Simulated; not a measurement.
**Tc of LaC2 (I4/mmm) from its phonons**

What Tc do the phonons of LaC2 (I4/mmm) give, and how does it depend on μ*? The cell shown first is a relaxed one, from steps not shown here.

Calculated with an electronic-structure code; DFT LDA, scalar-relativistic, plane waves, PAW, in the first sound run; inputs show where later runs differ.

**What experiment says.**

For LaC2 (bulk crystal), “Superconductivity in La3Pt4” (2012, arxiv:1210.4624) quotes earlier work: superconducting transition temperature (literature Tc) 1.6 K.

**1. The cell after earlier relaxation steps**

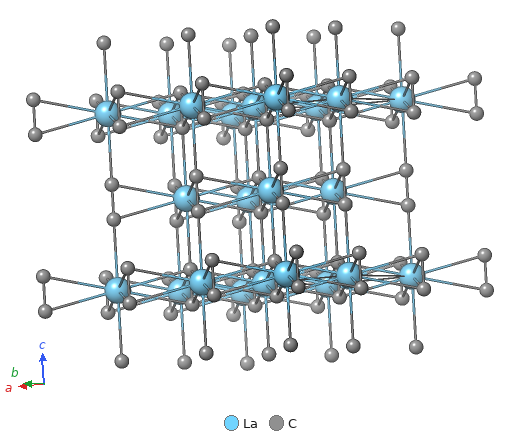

The starting structure, seen from a free direction (lanthanum blue, carbon grey). 2×2×1 cells are drawn. This picture shows the conventional cell, with its axes. Some periodic images of atoms are drawn too.

As a file:

```cif
data_structure
_symmetry_space_group_name_H-M 'P 1'
_symmetry_Int_Tables_number 1
_cell_length_a 4.2421
_cell_length_b 4.2421
_cell_length_c 4.2421
_cell_angle_alpha 125.874
_cell_angle_beta 125.874
_cell_angle_gamma 80.095
_cell_volume 48.38
loop_
_atom_site_label
_atom_site_type_symbol
_atom_site_fract_x
_atom_site_fract_y
_atom_site_fract_z
_atom_site_occupancy
La1 La 0.00000 0.00000 0.00000 1
C2 C 0.40111 0.40111 0.00000 1
C3 C 0.59889 0.59889 0.00000 1
```

**2. Resistivity: LDA at its own relaxed cell**

The run that gives the couplings also evaluates McMillan's and Allen and Dynes's formulas and, where asked, the Eliashberg equations, over a range of μ*.

Input file input.yaml:

```yaml
crystal:
  lattice:
    - [-1.9300136535, 1.9300136535, 3.247352677]
    - [1.9300136535, -1.9300136535, 3.247352677]
    - [1.9300136535, 1.9300136535, -3.247352677]
  atoms:
    - { symbol: La, position: [0.0, 0.0, 0.0] }
    - { symbol: C, position: [0.4011082156, 0.4011082156, 0.0] }
    - { symbol: C, position: [0.5988917844, 0.5988917844, 0.0] }
kpoints:
  mp_grid: { grid: [9, 9, 9] }
hamiltonian:
  xc: lda
scf:
  occupations: { method: methfessel_paxton, width: 0.2 }
output:
  eigenvalues: true
phonons:
  method: dfpt
  qmesh: [3, 3, 3]
  temperatures: { t_max: 1000, t_step: 50 }
  qpath:
    path:
      - [[0.0, 0.0, 0.0], [0.0, 0.0, 0.5], [0.25, 0.25, 0.25], [0.0, 0.5, 0.0], [0.0, 0.0, 0.0], [0.5, 0.5, -0.5], [0.33830837, 0.66169163, -0.33830837]]
      - [[-0.33830837, 0.33830837, 0.33830837], [0.0, 0.0, 0.0]]
      - [[0.0, 0.0, 0.5], [-0.17661674, 0.17661674, 0.5]]
      - [[0.5, 0.5, -0.17661674], [0.5, 0.5, -0.5]]
    npoints: 10
  electrical_resistivity:
    mesh: [12, 12, 12]
    temperatures: [20.0, 50.0, 80.0, 100.0, 150.0, 200.0, 273.0, 300.0, 400.0, 500.0, 600.0, 800.0]
  superconductivity: { mesh: [12, 12, 12], eliashberg_equations: false }
```

On the command line:

```
$ dft run input.yaml --threads 8 --pin off --max-ram 16384MiB --backend cpu --events-out ev --progress --plain --runs-dir out
```

Numbers of over 12 decimals in the logs are rounded to 6 here.

Log:

```text
Engine: dft, aarch64-unknown-linux-gnu
Pseudopotentials: kind: paw
Pseudopotential: La, paw, valence charge 11, recommended cutoff 420 eV (normal), La.paw
Pseudopotential: C, paw, valence charge 4, recommended cutoff 420 eV (normal), C.paw
Functional definition: SPW92
  exchange = slater_x
  correlation = pw_c
Crystal: 3 atoms, lattice volume = 48.385 Å³
Basis set: ecut = 420 eV, 943 PW (Γ), exchange–correlation on 60×60×60 points (8 copies of the dense FFT grid, shifted against one another)
Bands: 14, of which v1, the nominal top of the filled ones, is band 10 counted from 1 (9 counted from 0)
Symmetry: 16 space group operations
k-points: 75 of 729
Non-local potential: La, projectors of the file, l = 0: 3, l = 1: 2, l = 2: 2, l = 3: 3
Non-local potential: C, projectors of the file, l = 0: 2, l = 1: 2, l = 2: 1
PAW form: soft (Blöchl's): semilocal exchange-correlation on the pseudo side does not see the compensation charge
PAW frozen core: La, regenerated for the run's functional, and the local potential with it (the file was generated under x = pbe(κ = 0.804, μ = 0.219515), c = pbe(β = 0.066725))
PAW frozen core: C, regenerated for the run's functional, and the local potential with it (the file was generated under x = pbe(κ = 0.804, μ = 0.219515), c = pbe(β = 0.066725))
PAW one-centre angular grid: La, 590 points (default); XC on 64 Gauss nodes
PAW one-centre angular grid: C, 110 points (default); XC on 64 Gauss nodes
Initial density: superposition of atomic densities (neutral atoms: chi_scale 0, normalization atom), corrected by the library's trained network
Initial wavefunctions: pseudopotential atomic-orbital guess
Functional: x = slater, c = lda
SCF iter   1: F=—  HF=-6562.426529 eV  |F-HF|=—  |Δ(HF+E_count)|=         —  Δρ=5.66e-3  dr2=1.44e-2  ethr=1.77e-3  ⟨swp⟩=4.0  Hψ=4685  notcnv=0
preconditioner: auto → Kerker (q_TF=auto, 2.335 Å⁻¹)  [metal: Δε(μ)=0.023 eV  Ē_g=11.240 eV  σ=0.200 eV  W_gap=0.10  n_scr=14 (ndim 8)  ℏωp=22.0 eV  f_vac=0.000  D(μ)=1.20/eV (n_scr^D=10)]
SCF iter   2: F=—  HF=-6562.422101 eV  |F-HF|=—  |Δ(HF+E_count)|=   4.43e-3  S|Δr|=    0.00e0  Δρ=2.92e-3  dr2=3.33e-3  ethr=7.60e-5  ⟨swp⟩=2.3  Hψ=2174  notcnv=0
SCF iter   3: F=—  HF=-6562.421260 eV  |F-HF|=—  |Δ(HF+E_count)|=   8.41e-4  S|Δr|=    0.00e0  Δρ=6.46e-4  dr2=2.30e-4  ethr=1.75e-5  ⟨swp⟩=2.6  Hψ=1391  notcnv=0  defer=4
SCF iter   4: F=—  HF=-6562.421215 eV  |F-HF|=—  |Δ(HF+E_count)|=   4.46e-5  S|Δr|=    0.00e0  Δρ=1.31e-4  dr2=8.90e-6  ethr=1.21e-6  ⟨swp⟩=2.3  Hψ=1518  notcnv=0  defer=4
SCF iter   5: F=—  HF=-6562.421216 eV  |F-HF|=—  |Δ(HF+E_count)|=   3.84e-8  S|Δr|=    0.00e0  Δρ=2.15e-5  dr2=2.07e-7  ethr=4.69e-8  ⟨swp⟩=2.6  Hψ=1766  notcnv=0  defer=4
SCF iter   6: F=—  HF=-6562.421215 eV  |F-HF|=—  |Δ(HF+E_count)|=   4.00e-7  S|Δr|=    0.00e0  Δρ=3.83e-6  dr2=9.00e-9  ethr=1.09e-9  ⟨swp⟩=2.2  Hψ=1551  notcnv=0  defer=6
SCF iter   7: F=—  HF=-6562.421215 eV  |F-HF|=—  |Δ(HF+E_count)|=  3.03e-10  S|Δr|=    0.00e0  Δρ=8.28e-7  dr2=3.88e-10  ethr=4.74e-11  ⟨swp⟩=2.1  Hψ=1427  notcnv=0  defer=6
SCF iter   8: F=—  HF=-6562.421215 eV  |F-HF|=—  |Δ(HF+E_count)|=  1.73e-11  S|Δr|=    0.00e0  Δρ=2.21e-7  dr2=2.62e-11  ethr=2.04e-12  ⟨swp⟩=2.1  Hψ=1636  notcnv=0  defer=6
SCF iter   9: F=-6562.421215 eV  HF=-6562.421215 eV  |F-HF|=2.73e-12  |Δ(HF+E_count)|=    0.00e0  S|Δr|=    0.00e0  Δρ=4.11e-8  dr2=9.93e-13  ethr=1.00e-12  ⟨swp⟩=7.0  Hψ=5179  notcnv=0
SCF 1 converged in 9 iterations: F = -6562.421215 eV  dr2 = 9.93e-13
  greatest PAW one-centre occupation: 0.973 electrons in one spin orbital (limit 2), on the La atom at site 0 (counted from 0), in its partial waves of l = 0
phonons: the bands overlap, so this run is a metal and interpolates without the dipole-dipole term. If the crystal is really an insulator or semiconductor, its LO-TO splitting is missing
NSCF: frozen V_eff on 75 k-points
NSCF: frozen V_eff on 125 k-points
DFPT response loops at q = (0, 0, 0) (fractional): preconditioner auto → Kerker (q_TF=auto, 2.335 Å⁻¹) (partly filled bands, converged f_vac=0.000); β = 1.00, the filter's whole step (`scf.mixing.beta` (0.50) is not read by the response loops under this deck's `scf.mixing.preconditioner`; to damp them name `kerker` or `kerker_dos`, under which they read `scf.mixing.beta`, and type it under 1.00, their step now; both keys bind the ground state too); Broyden in place of MSR1
NSCF: frozen V_eff on 810 k-points
DFPT response loops at q = (0, 0, 0.333333) (fractional): mixed as the last ones told, above
NSCF: frozen V_eff on 810 k-points
DFPT response loops at q = (0, 0.333333, 0) (fractional): mixed as the last ones told, above
NSCF: frozen V_eff on 1458 k-points
DFPT response loops at q = (0, 0.333333, 0.333333) (fractional): mixed as the last ones told, above
NSCF: frozen V_eff on 450 k-points
DFPT response loops at q = (0.333333, 0.333333, -0.333333) (fractional): mixed as the last ones told, above
NSCF: frozen V_eff on 450 k-points
DFPT response loops at q = (0.333333, -0.333333, 0.333333) (fractional): mixed as the last ones told, above
SCF iter   1: F=—  HF=-6562.426529 eV  |F-HF|=—  |Δ(HF+E_count)|=         —  Δρ=5.66e-3  dr2=1.44e-2  ethr=1.77e-3  ⟨swp⟩=4.0  Hψ=4685  notcnv=0
SCF iter   2: F=—  HF=-6562.422101 eV  |F-HF|=—  |Δ(HF+E_count)|=   4.43e-3  S|Δr|=    0.00e0  Δρ=2.92e-3  dr2=3.33e-3  ethr=7.60e-5  ⟨swp⟩=2.3  Hψ=2174  notcnv=0
SCF iter   3: F=—  HF=-6562.421260 eV  |F-HF|=—  |Δ(HF+E_count)|=   8.41e-4  S|Δr|=    0.00e0  Δρ=6.46e-4  dr2=2.30e-4  ethr=1.75e-5  ⟨swp⟩=2.6  Hψ=1391  notcnv=0  defer=4
SCF iter   4: F=—  HF=-6562.421215 eV  |F-HF|=—  |Δ(HF+E_count)|=   4.46e-5  S|Δr|=    0.00e0  Δρ=1.31e-4  dr2=8.90e-6  ethr=1.21e-6  ⟨swp⟩=2.3  Hψ=1518  notcnv=0  defer=4
SCF iter   5: F=—  HF=-6562.421216 eV  |F-HF|=—  |Δ(HF+E_count)|=   3.84e-8  S|Δr|=    0.00e0  Δρ=2.15e-5  dr2=2.07e-7  ethr=4.69e-8  ⟨swp⟩=2.6  Hψ=1766  notcnv=0  defer=4
SCF iter   6: F=—  HF=-6562.421215 eV  |F-HF|=—  |Δ(HF+E_count)|=   4.00e-7  S|Δr|=    0.00e0  Δρ=3.83e-6  dr2=9.00e-9  ethr=1.09e-9  ⟨swp⟩=2.2  Hψ=1551  notcnv=0  defer=6
SCF iter   7: F=—  HF=-6562.421215 eV  |F-HF|=—  |Δ(HF+E_count)|=  3.03e-10  S|Δr|=    0.00e0  Δρ=8.28e-7  dr2=3.88e-10  ethr=4.74e-11  ⟨swp⟩=2.1  Hψ=1427  notcnv=0  defer=6
SCF iter   8: F=—  HF=-6562.421215 eV  |F-HF|=—  |Δ(HF+E_count)|=  1.73e-11  S|Δr|=    0.00e0  Δρ=2.21e-7  dr2=2.62e-11  ethr=2.04e-12  ⟨swp⟩=2.1  Hψ=1636  notcnv=0  defer=6
SCF iter   9: F=-6562.421215 eV  HF=-6562.421215 eV  |F-HF|=1.82e-12  |Δ(HF+E_count)|=    0.00e0  S|Δr|=    0.00e0  Δρ=4.07e-8  dr2=9.77e-13  ethr=1.00e-12  ⟨swp⟩=2.3  Hψ=2121  notcnv=0
[...]
150.00      6.1772e0              no      7.0186e0      7.0186e0      4.4945e0        6.5571e0          5.7636e0
    200.00      9.5377e0              no      1.0830e1      1.0830e1      6.9537e0        9.9648e0          8.9157e0
    273.00      1.4399e1              no      1.6340e1      1.6340e1      1.0515e1        1.4901e1          1.3476e1
    300.00      1.6161e1              no      1.8337e1      1.8337e1      1.1807e1        1.6699e1          1.5129e1
    400.00      2.2560e1              no      2.5584e1      2.5584e1      1.6512e1        2.3261e1          2.1128e1
    500.00      2.8834e1              no      3.2679e1      3.2679e1      2.1145e1        2.9723e1          2.7000e1
    600.00      3.5029e1              no      3.9674e1      3.9674e1      2.5738e1        3.6124e1          3.2791e1
    800.00      4.7231e1              no      5.3432e1      5.3432e1      3.4829e1        4.8805e1          4.4180e1
  mean free path at 20 K (of a tensor a third of its trace): 11358 nm by what each carries, 7235 by the Fermi surface alone
  Hall coefficient in a weak field at 20 K (a third of the trace): -3.814e-10 m³/C (as a tensor it moves by 21.2 % between the two finest meshes); by each state's relaxation time: -3.811e-10 m³/C; by a constant relaxation time: -2.659e-10 m³/C
  mean free path at 50 K (of a tensor a third of its trace): 247 nm by what each carries, 190 by the Fermi surface alone
  Hall coefficient in a weak field at 50 K (a third of the trace): -3.160e-10 m³/C (as a tensor it moves by 2.5 % between the two finest meshes); by each state's relaxation time: -3.022e-10 m³/C; by a constant relaxation time: -2.660e-10 m³/C
  mean free path at 80 K (of a tensor a third of its trace): 77.0 nm by what each carries, 64.7 by the Fermi surface alone
  Hall coefficient in a weak field at 80 K (a third of the trace): -2.968e-10 m³/C (as a tensor it moves by 2.3 % between the two finest meshes); by each state's relaxation time: -2.835e-10 m³/C; by a constant relaxation time: -2.659e-10 m³/C
  mean free path at 100 K (of a tensor a third of its trace): 49.4 nm by what each carries, 42.2 by the Fermi surface alone
  Hall coefficient in a weak field at 100 K (a third of the trace): -2.914e-10 m³/C (as a tensor it moves by 1.9 % between the two finest meshes); by each state's relaxation time: -2.783e-10 m³/C; by a constant relaxation time: -2.657e-10 m³/C
  mean free path at 150 K (of a tensor a third of its trace): 24.1 nm by what each carries, 20.9 by the Fermi surface alone
  Hall coefficient in a weak field at 150 K (a third of the trace): -2.832e-10 m³/C (as a tensor it moves by 1.8 % between the two finest meshes); by each state's relaxation time: -2.704e-10 m³/C; by a constant relaxation time: -2.653e-10 m³/C
  mean free path at 200 K (of a tensor a third of its trace): 15.4 nm by what each carries, 13.5 by the Fermi surface alone
  Hall coefficient in a weak field at 200 K (a third of the trace): -2.781e-10 m³/C (as a tensor it moves by 2.2 % between the two finest meshes); by each state's relaxation time: -2.657e-10 m³/C; by a constant relaxation time: -2.651e-10 m³/C
  mean free path at 273 K (of a tensor a third of its trace): 10.2 nm by what each carries, 8.97 by the Fermi surface alone
  Hall coefficient in a weak field at 273 K (a third of the trace): -2.747e-10 m³/C (as a tensor it moves by 2.7 % between the two finest meshes); by each state's relaxation time: -2.626e-10 m³/C; by a constant relaxation time: -2.651e-10 m³/C
  mean free path at 300 K (of a tensor a third of its trace): 9.04 nm by what each carries, 7.99 by the Fermi surface alone
  Hall coefficient in a weak field at 300 K (a third of the trace): -2.742e-10 m³/C (as a tensor it moves by 2.8 % between the two finest meshes); by each state's relaxation time: -2.621e-10 m³/C; by a constant relaxation time: -2.652e-10 m³/C
  mean free path at 400 K (of a tensor a third of its trace): 6.46 nm by what each carries, 5.72 by the Fermi surface alone
  Hall coefficient in a weak field at 400 K (a third of the trace): -2.735e-10 m³/C (as a tensor it moves by 3.0 % between the two finest meshes); by each state's relaxation time: -2.617e-10 m³/C; by a constant relaxation time: -2.654e-10 m³/C
  mean free path at 500 K (of a tensor a third of its trace): 5.06 nm by what each carries, 4.48 by the Fermi surface alone
  Hall coefficient in a weak field at 500 K (a third of the trace): -2.738e-10 m³/C (as a tensor it moves by 3.2 % between the two finest meshes); by each state's relaxation time: -2.622e-10 m³/C; by a constant relaxation time: -2.656e-10 m³/C
  mean free path at 600 K (of a tensor a third of its trace): 4.17 nm by what each carries, 3.68 by the Fermi surface alone
  Hall coefficient in a weak field at 600 K (a third of the trace): -2.745e-10 m³/C (as a tensor it moves by 3.4 % between the two finest meshes); by each state's relaxation time: -2.633e-10 m³/C; by a constant relaxation time: -2.659e-10 m³/C
  mean free path at 800 K (of a tensor a third of its trace): 3.11 nm by what each carries, 2.73 by the Fermi surface alone
  Hall coefficient in a weak field at 800 K (a third of the trace): -2.769e-10 m³/C (as a tensor it moves by 4.2 % between the two finest meshes); by each state's relaxation time: -2.663e-10 m³/C; by a constant relaxation time: -2.666e-10 m³/C
  the resistivity times a path that all electrons share, by the Fermi surface of the deck's mesh alone (a third of the trace): 1.281e-15 Ω·m²
  not converged in the mesh (λ; λ_tr; the resistivity at 20 K by 98.81 %; the resistivity at 50 K by 49.04 %; the resistivity at 80 K by 41.86 %; the resistivity at 100 K by 40.18 %; the resistivity at 150 K by 38.41 %; the resistivity at 200 K by 37.86 %; the resistivity at 273 K by 37.80 %; the resistivity at 300 K by 37.88 %; the resistivity at 400 K by 38.27 %; the resistivity at 500 K by 38.54 %; the resistivity [...]
  vibrations of 27 cells: unjudged by the run; compare a larger repeat
  the changes of the potential over all sites missed a rigid shift's by 0.00 % (the site terms' by 0.01 %)
--- Superconductivity: potentials and phonons of a 3×3×3 supercell ---
  pairing by harmonic phonons, in the closed forms alone; spin fluctuations are left out, and so is spin–orbit coupling
           mesh         λ    ħω_log (meV)  μ* declared at (meV)
       12×12×12    0.4838          21.413               42.718
          6×6×6    0.5696          21.211               42.960
          3×3×3    0.3658          24.801               44.591
  λ by the species' shares of the modes' patterns: La 0.2421, C 0.2417
  transition temperature on the deck's mesh (K), isotropic and anisotropic, restricted to the Fermi surface (FSR) and over the full bandwidth (FBW), and the last with the density of states resolved in a narrower window:
        μ*   McMillan   Allen–Dynes      iso. FSR      iso. FBW    aniso. FSR    aniso. FBW  narrow window
      0.08      3.561         3.658             -             -             -             -              -
      0.10      2.642         2.706             -             -             -             -              -
      0.12      1.869         1.911             -             -             -             -              -
      0.13      1.539         1.572             -             -             -             -              -
      0.14      1.246         1.271             -             -             -             -              -
      0.16      0.770         0.784             -             -             -             -              -
      0.20      0.210         0.213             -             -             -             -              -
  not judged without the Eliashberg equations: between neighbouring meshes, the two finest first, λ moves by 17.74 % and 35.78 %
  vibrations of 27 cells: unjudged by the run; compare a larger repeat
  the changes of the potential over all sites missed a rigid shift's by 0.00 % (the site terms' by 0.01 %)
[key lines of the parts left out:]
SCF converged after 9 iterations
Free energy (F): -6562.421215 eV
Fermi energy:    10.710540 eV
```

Elapsed: 6.3 min, on 8 threads of Arm Neoverse V1, shared host; peak memory 4.6 GiB; 49 min of CPU time.

In the SCF lines HF is the Harris–Foulkes energy and dr2 the Hartree energy of the density residual, in eV; the loop may stop once dr2 is under the threshold and the program's other checks hold. Hψ counts applications of the Hamiltonian.

Numbers from this step:

| Item | Value |
| --- | --- |
| volume per atom | 16.13 Å³ |
| metallic on mesh | yes |
| gap on the k-mesh | 0 eV |
| zero point energy | 0.2216 eV/cell |
| share of imaginary modes in the plain interpolation between solved wavevectors | 0 |
| highest frequency, solved or plainly interpolated | 1686 cm⁻¹ |
| Debye temperature (second moment) | 1114 K |
| resistivity at 300 K | 16.16 μΩ cm, mean of the axes |
| coupling constant λ | 0.4838 |
| density of states at the Fermi level | 0.5184 states/eV a spin and cell |
| log mean phonon energy ħω_log | 21.41 meV |
| transport coupling constant λ_tr | 0.5109, 0.5109, 0.4569 (xx, yy, zz) |
| Drude plasma energy | 5.327, 5.327, 6.296 eV (xx, yy, zz) |
| resistivity times mean free path | 14.23, 14.23, 9.973 × 10⁻¹⁶ Ω m² (xx, yy, zz) |
| second-moment phonon energy ħω₂ | 42.72 meV |

Transition temperatures:

```
  μ*  McMillan Tc (K)  Allen–Dynes Tc (K)
0.08             3.56                3.66
 0.1             2.64                2.71
0.12             1.87                1.91
0.13             1.54                1.57
0.14             1.25                1.27
0.16             0.77               0.784
 0.2             0.21               0.213
```

(Continued in part 2 of 3.)

[Logs are printed without paths, hosts, clocks, repeated set-up lines and the standing remarks that a program may print on its own settings, such as how far it seeks lower states.]

[Hosts, paths, dates, database ids (printed as entryN), source tags and the programs' standing remarks are cut or masked in the printed files.]
